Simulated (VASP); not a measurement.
# A vacancy on the Si site in a supercell of SiC (Moissanite 3C), part 9 of 17

How easily does a vacancy on the Si site form in SiC (Moissanite 3C)? The host is relaxed first, then a supercell is run with and without the defect. The start is a cell from a database of measured crystal structures.

VASP 6.6.1, plane waves and PAW; the level of theory is named at each step.

So far. Step 11 (Orbitals for perfect supercell, share of exact exchange): The run ends at a pressure of -0.68 GPa, with forces up to 0.042 eV/Å. Step 12 (Perfect supercell, share of exact exchange, functional …): Energy at zero smearing: -567.82648 eV.

## (13) Orbitals for defect, share of exact exchange

This step: PBE, spin-polarised, with small moments to start from; plane waves and PAW (Si, C) (VASP 6.6.1).

System of this step: Moissanite 3C. The cell holds 71 atoms: 35 Si and 36 C. Its edges and angles: a = 9.292 Å, b = 9.292 Å, c = 12.389 Å, α = 60.0°, β = 60.0°, γ = 60.0°. It derives from SiC (Moissanite 3C). Nearest the centre at fractional (0.000, 0.000, 0.000): C63 at 2.06 Å, C71 at 2.06 Å, C68 at 2.08 Å, C47 at 2.08 Å, Si28 at 3.07 Å, Si24 at 3.07 Å, Si3 at 3.08 Å, Si4 at 3.08 Å. The cell carries charge −1.

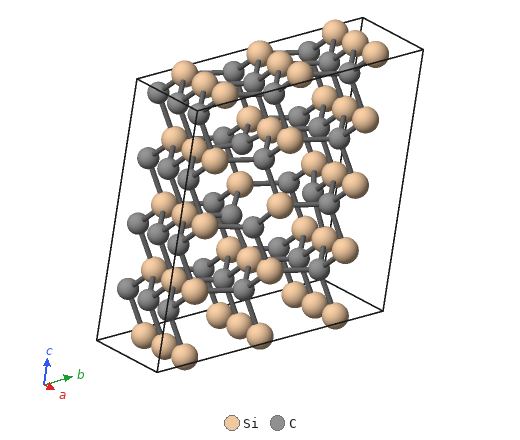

The cell of this step (silicon light orange, carbon grey). Some periodic images of atoms are drawn too.

This cell carries charge -1, set by NELECT and balanced by a uniform background.

File INCAR:

```
SYSTEM = Si35C36
PREC = Accurate
ENCUT = 400
EDIFF = 1E-05
NELM = 100
ISMEAR = 0
SIGMA = 0.05
LREAL = Auto
ALGO = Fast
GGA = PE
NELECT = 285
NBANDS = 192
ISPIN = 2
MAGMOM = 0 0 0 0 0 0 0 0 0 0 0 0 0 0 0 0 0 0 0 0 0 0 0 0 0 0 0 0 0 0 0 0 0 0 0 0 0 0 0 0 0 0 0 0 0 0 0.6 0 0 0 0 0 0 0 0 0 0 0 0 0 0 0 0.6 0 0 0 0 0.6 0 0 0.6
LORBIT = 11
LWAVE = .TRUE.
LCHARG = .FALSE.
ISYM = 0
```

File POSCAR:

```
Si35C36
1.0
    0.0000000000      6.5701792017      6.5701792017
    6.5701792017      0.0000000000      6.5701792017
    8.7602389356      8.7602389356      0.0000000000
Si C
35 36
Direct
    0.0005525422      0.0009235253      0.2479688240
    0.0001797771      0.0001178391      0.4998019732
    0.9997614272      0.9997488248      0.7519487489
    0.9999417537      0.3312273686      0.9998915579
    0.9998577822      0.3336013576      0.2498288217
    0.9997792455      0.3327073899      0.5008869114
    0.9996612036      0.3319278968      0.7516169046
    0.9998712092      0.6683817107      0.0001567691
    0.9997480340      0.6676922595      0.2491852195
    0.9997605402      0.6677122208      0.4992172326
    0.9992324262      0.6665057638      0.7506252572
    0.3311294154      0.0005668474      0.0003364494
    0.3335444727      0.0000090910      0.2498522660
    0.3326376236      0.9999180498      0.5007965076
    0.3327883673      0.9999658626      0.7505741412
    0.3335735556      0.3331935193      0.9999618249
    0.3333526099      0.3334867643      0.2499518402
    0.3332765590      0.3333545384      0.5001308413
    0.3330267263      0.3328057581      0.7505293791
    0.3308317218      0.6678562170      0.0005264034
    0.3331078798      0.6672384831      0.2494775564
    0.3331306832      0.6667039146      0.5001787151
    0.3328995601      0.6668737312      0.7506018322
    0.6691597112      0.0001803000      0.0003306336
    0.6673407760      0.0001735936      0.2492511137
    0.6679258537      0.9998886541      0.4989675009
    0.6670539252      0.9993594267      0.7502117602
    0.6695226692      0.3298688725      0.0002333034
    0.6671730097      0.3332614310      0.2493953862
    0.6667310501      0.3332298651      0.5000830009
    0.6671610541      0.3326439639      0.7506345647
    0.6673672399      0.6665521045      0.9995673623
    0.6669835687      0.6671361009      0.2495807316
    0.6667739649      0.6669115790      0.5000271028
    0.6671182525      0.6666919125      0.7500469279
    0.2499159963      0.2500529710      0.1876816392
    0.2498881639      0.2500442950      0.4375928832
    0.2503644022      0.2502093547      0.6871379500
    0.2502587732      0.2500977828      0.9377329059
    0.2497143369      0.5830533390      0.1878303292
    0.2502212959      0.5836361782      0.4371226987
    0.2499507612      0.5832861604      0.6877033022
    0.2501127094      0.5827131635      0.9378591437
    0.2501613782      0.9171587530      0.1874373078
    0.2501521099      0.9168354644      0.4374686165
    0.2498420014      0.9168188512      0.6876511511
    0.2748013102      0.9084026282      0.9315090117
    0.5828016834      0.2500226533      0.1877993036
    0.5836127621      0.2503211652      0.4370783864
    0.5834669174      0.2499474052      0.6875831288
    0.5830520430      0.2498806303      0.9378562972
    0.5832916728      0.5834969634      0.1874451373
    0.5833214480      0.5834242824      0.4374466718
    0.5832788480      0.5831757908      0.6877239073
    0.5835709759      0.5828470559      0.9375927907
    0.5828615205      0.9169176399      0.1877749519
    0.5815675830      0.9169975550      0.4384961242
    0.5855695803      0.9170009416      0.6855215038
    0.5836667048      0.9167579884      0.9376499275
    0.9170308328      0.2503577933      0.1874070828
    0.9168072829      0.2501572585      0.4374710129
    0.9169650070      0.2496165293      0.6877047456
    0.9097938135      0.2713539432      0.9322150855
    0.9167865408      0.5829384760      0.1877644087
    0.9168213288      0.5817216466      0.4384413127
    0.9172838056      0.5848378780      0.6857071235
    0.9173918037      0.5825370414      0.9380182674
    0.9083616384      0.9088057365      0.2055003535
    0.9178306482      0.9177110749      0.4367026223
    0.9172335796      0.9168976655      0.6863098690
    0.9095192001      0.9090045164      0.9325424912
```

File KPOINTS:

```
Automatic mesh
0
Gamma
1 1 1
0 0 0
```

Potentials, in the order of the species: Si and C (PBE family, release 64).

The run is started by

```console
> export OMP_NUM_THREADS=5
> mpirun -np 1 vasp_gam
```

The log of the run:

```text
[... set-up lines as in an earlier step ...]
 entering main loop
       N       E                     dE             d eps       ncg     rms          rms(c)
DAV:   1     0.143326686717E+04    0.14333E+04   -0.12716E+05   784   0.115E+03
DAV:   2    -0.424825683558E+03   -0.18581E+04   -0.17323E+04   984   0.258E+02
DAV:   3    -0.575580048181E+03   -0.15075E+03   -0.14856E+03   928   0.723E+01
DAV:   4    -0.579549223508E+03   -0.39692E+01   -0.39472E+01   912   0.129E+01
DAV:   5    -0.579668131667E+03   -0.11891E+00   -0.11869E+00   904   0.220E+00BRMIX: very serious problems
 the old and the new charge density differ
 old charge density:   284.00000 new  285.00000
    0.521E+01
RMM:   6    -0.513039666835E+03    0.66628E+02   -0.18759E+02   792   0.213E+01    0.243E+01
RMM:   7    -0.514137970777E+03   -0.10983E+01   -0.82471E+01   842   0.152E+01    0.114E+01
RMM:   8    -0.513027033150E+03    0.11109E+01   -0.75776E+00   805   0.571E+00    0.442E+00
RMM:   9    -0.513205048191E+03   -0.17802E+00   -0.13765E+00   883   0.262E+00    0.210E+00
RMM:  10    -0.513102573786E+03    0.10247E+00   -0.26840E-01   903   0.105E+00    0.722E-01
RMM:  11    -0.513106604331E+03   -0.40305E-02   -0.23330E-01   914   0.744E-01    0.427E-01
RMM:  12    -0.513106528553E+03    0.75779E-04   -0.21719E-02   891   0.323E-01    0.206E-01
RMM:  13    -0.513107790099E+03   -0.12615E-02   -0.80948E-03   899   0.163E-01    0.922E-02
RMM:  14    -0.513107613197E+03    0.17690E-03   -0.22373E-03   950   0.707E-02    0.234E-02
RMM:  15    -0.513107655889E+03   -0.42691E-04   -0.43110E-04   938   0.366E-02    0.281E-02
RMM:  16    -0.513107651877E+03    0.40115E-05   -0.47028E-05   754   0.151E-02
   1 F= -.51310765E+03 E0= -.51310765E+03  d E =-.336712E-15  mag=     3.0000
 writing wavefunctions
```

Elapsed: 29 s, on 1 × NVIDIA H100 80GB HBM3, 81559 MiB with 1 MPI rank of AMD EPYC 7R13 (Zen 3), card shared with another run, shared host; peak memory 2.1 GiB.

OUTCAR, selected parts (step 13):

```text
NELECT = 285

 E-fermi :   8.6944

 spin component 1
 k-point     1 :       0.0000    0.0000    0.0000
  band No.  band energies     occupation
    ...
    141       7.5541      1.00000
    142       8.0378      1.00000
    143       8.3845      1.00000
    144       8.4144      1.00000
    145      10.3009      0.00000
    146      10.3734      0.00000
    147      10.3752      0.00000
    148      10.4138      0.00000
    149      10.5540      0.00000
    150      10.5650      0.00000
    ...

 spin component 2
 k-point     1 :       0.0000    0.0000    0.0000
  band No.  band energies     occupation
    ...
    137       7.1191      1.00000
    138       7.1893      1.00000
    139       7.5987      1.00000
    140       7.6127      1.00000
    141       7.6153      1.00000
    142       9.0491      0.00000
    143       9.5233      0.00000
    144       9.5709      0.00000
    145      10.3172      0.00000
    146      10.3870      0.00000
    ...

  Total       10.1639232     10.0026315     11.6747840     -8.7397179      8.2964492      8.1451580
  in kB       21.5313657     21.1896837     24.7319897    -18.5143138     17.5752885     17.2547915
  external PRESSURE =      22.4843464 kB  Pullay stress =       0.0000000 kB

 POSITION                                       TOTAL-FORCE (eV/Angst)
 -----------------------------------------------------------------------------------
      2.17833      2.17590      0.00970        -0.156672     -0.123657      0.045285
      4.37916      4.37957      0.00196         0.009335      0.014969      0.046317
     13.15578     13.15586     13.13714        -0.190143     -0.147648      0.165304
     10.93551     15.32909      8.74602        -0.012118      0.192208      0.060421
      4.38038      8.75780      8.76107        -0.029094     -0.044331      0.031820
      6.57384     10.95662      8.75468        -0.072900     -0.043531      0.033301
      8.76517     13.15230      8.74878        -0.108255     -0.122856      0.147173
      4.39276      6.57071     10.96072        -0.091247      0.155903      0.009820
      6.56978      8.75145     10.95538        -0.021586      0.005651      0.053154
      8.76025     10.94187     10.95559        -0.064131     -0.032907      0.019794
     10.95472     13.14079     10.94420        -0.070525     -0.065365      0.087266
      0.00667      2.17853      2.17930        -0.089530      0.026317      0.055598
      2.18883      4.38021      2.19151        -0.051430     -0.039379      0.013655
     10.95674      6.57259      8.75513        -0.035193     -0.059793      0.020806
     13.14516      8.76169      8.75643        -0.056878      0.066389      0.045870
     10.94905     10.95154      4.38078        -0.009182     -0.041531      0.006147
      4.38071      4.37982      4.38125        -0.016774     -0.032507      0.041088
      6.57146      6.57095      4.37989        -0.026487     -0.028016      0.016156
      8.76141      8.76286      4.37464        -0.030832     -0.025041      0.028796
      4.39255      2.17824      6.56156        -0.075988      0.040948      0.107124
      6.56936      4.37406      6.57245        -0.052250     -0.034721      0.033381
      8.76205      6.57041      6.56909        -0.022185     -0.028854      0.014279
     10.95693      8.76266      6.56869        -0.033227     -0.016196      0.023530
      0.00408      4.39940      4.39768        -0.000928     -0.181503     -0.130942
[...]
-----------------------------------------------------------------------------------
    total drift:                               -0.010482     -0.008369      0.008288

  FREE ENERGIE OF THE ION-ELECTRON SYSTEM (eV)
  ---------------------------------------------------
  free  energy   TOTEN  =      -513.1076518770 eV

  energy  without entropy=     -513.1076518770  energy(sigma->0) =     -513.10765188

 magnetization (x)
# of ion       s       p       d       tot
------------------------------------------
    1       -0.002  -0.005   0.000  -0.007
    2        0.000   0.006   0.000   0.006
    3       -0.002  -0.002   0.000  -0.004
    4       -0.002  -0.003   0.000  -0.005
    5       -0.000  -0.001   0.000  -0.001
    6        0.001   0.002   0.000   0.003
    7       -0.002  -0.004   0.000  -0.006
    8       -0.002  -0.002   0.000  -0.005
    9       -0.002  -0.004   0.000  -0.006
   10        0.001   0.001   0.000   0.001
   11       -0.000  -0.001   0.000  -0.001
   12       -0.002  -0.003   0.000  -0.006
   13       -0.000  -0.001   0.000  -0.001
   14        0.001   0.002   0.000   0.003
   15       -0.002  -0.004   0.000  -0.006
   16       -0.000  -0.001   0.000  -0.001
   17       -0.000  -0.000   0.000  -0.001
   18       -0.000  -0.000   0.000  -0.000
   19       -0.000   0.000   0.000   0.000
   20       -0.002  -0.003   0.000  -0.005
   21       -0.000   0.000   0.000   0.000
   22       -0.000   0.000   0.000   0.000
   23       -0.000   0.000   0.000   0.000
[...]
--------------------------------------------------
tot          0.090   1.464   0.000   1.554

[... 6 parts as in an earlier step ...]

[... 3 further parts left out ...]
```

Numbers from this step:

| Item | Value |
| --- | --- |
| electronic cycles | 16 |
| electrons | 285 |
| free energy (TOTEN) | -513.1077 eV |
| Fermi energy | 8.694 eV |
| gap on the k-mesh | 0.6347 eV |
| least direct gap on the k-mesh | 0.6347 eV |

Force (size) by element, in eV/Å:

| element | atoms | mean | spread (r.m.s.) | least | largest |
| --- | --- | --- | --- | --- | --- |
| Si | 35 | 0.095 | 0.070 | 0.027 | 0.292 |
| C | 36 | 0.082 | 0.064 | 0.021 | 0.386 |

The atoms nearest the centre:

| atom | distance (Å) | force (eV/Å) |
| --- | --- | --- |
| C63 | 2.06 | 0.080, -0.071, 0.088 |
| C71 | 2.06 | -0.037, -0.037, -0.073 |
| C68 | 2.08 | 0.240, 0.254, -0.165 |
| C47 | 2.08 | -0.041, -0.006, 0.049 |
| Si28 | 3.07 | 0.144, -0.170, -0.017 |
| Si24 | 3.07 | -0.001, -0.182, -0.131 |
| Si3 | 3.08 | -0.190, -0.148, 0.165 |
| Si4 | 3.08 | -0.012, 0.192, 0.060 |
| Si1 | 3.08 | -0.157, -0.124, 0.045 |
| Si20 | 3.08 | -0.076, 0.041, 0.107 |
| Si7 | 3.08 | -0.108, -0.123, 0.147 |
| Si8 | 3.08 | -0.091, 0.156, 0.010 |
| Si12 | 3.08 | -0.090, 0.026, 0.056 |
| Si9 | 3.09 | -0.022, 0.006, 0.053 |

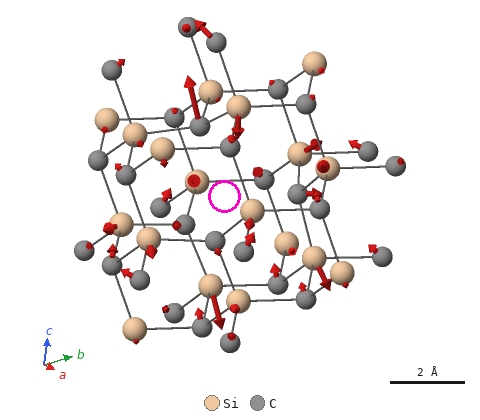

Force as arrows, the longest 0.386 eV/Å. Atoms within 5 Å of the centre. A ring marks the centre wherever it is empty.

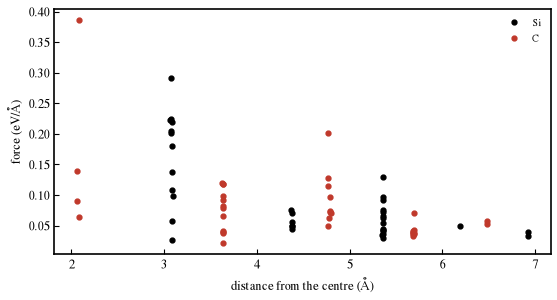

Force against distance from the centre.

Energy at zero smearing: -513.10765 eV.

(Part 9 of 17 ends here.)

[Lines on the potential files, build, host, timing and source positions are cut from VASP's logs without a mark.]

[Logs are printed without paths, hosts, clocks, repeated set-up lines and the standing remarks that a program may print on its own settings, such as how far it seeks lower states.]

[Hosts, paths, dates, database ids (printed as entryN), source tags and the programs' standing remarks are cut or masked in the printed files.]

[Runs that stopped without an error message from VASP are left out.]

[In band tables of VASP the shares of atoms and orbitals are scaled to a sum of 1 inside the atoms' spheres.]
